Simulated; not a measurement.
# The crystal structure of Se

Se (space group Imma, No. 74), with a = 4.132 Å, b = 5.293 Å and c = 6.309 Å. The picture shows the structure after relaxing cell and atoms with PBEsol.

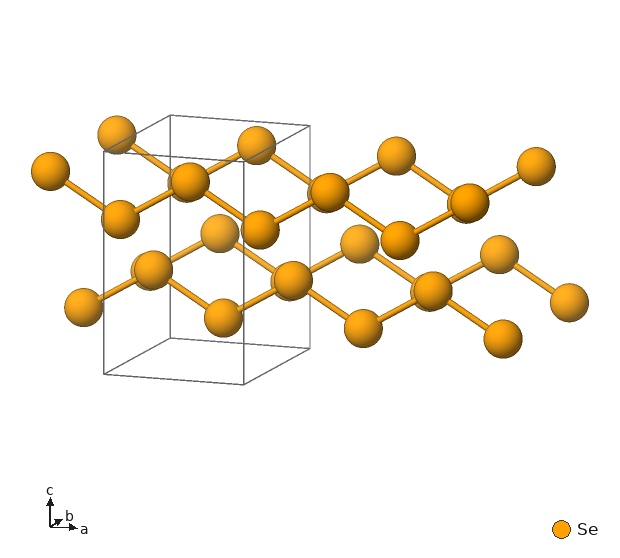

The frame is the conventional cell. Atoms beyond the cell are drawn where they complete the neighbours of those inside.

Each Se has two Se neighbours, 2.40 Å away. The bonds drawn link the atoms into chains.

The conventional cell holds 4 formula units in 138.0 Å³, which makes a density of 3.80 g/cm³. Se normally takes another structure (P3₁21).

The underlying crystal structure is not the ambient form of Se, or its cell was measured under non-ambient conditions.

Run time: 42 s on 4 threads of Intel Xeon Platinum 8488C (Sapphire Rapids), shared host (cell relaxation, PBEsol, Se, 2 atoms, k-mesh 14×14×14, cutoff 420 eV).
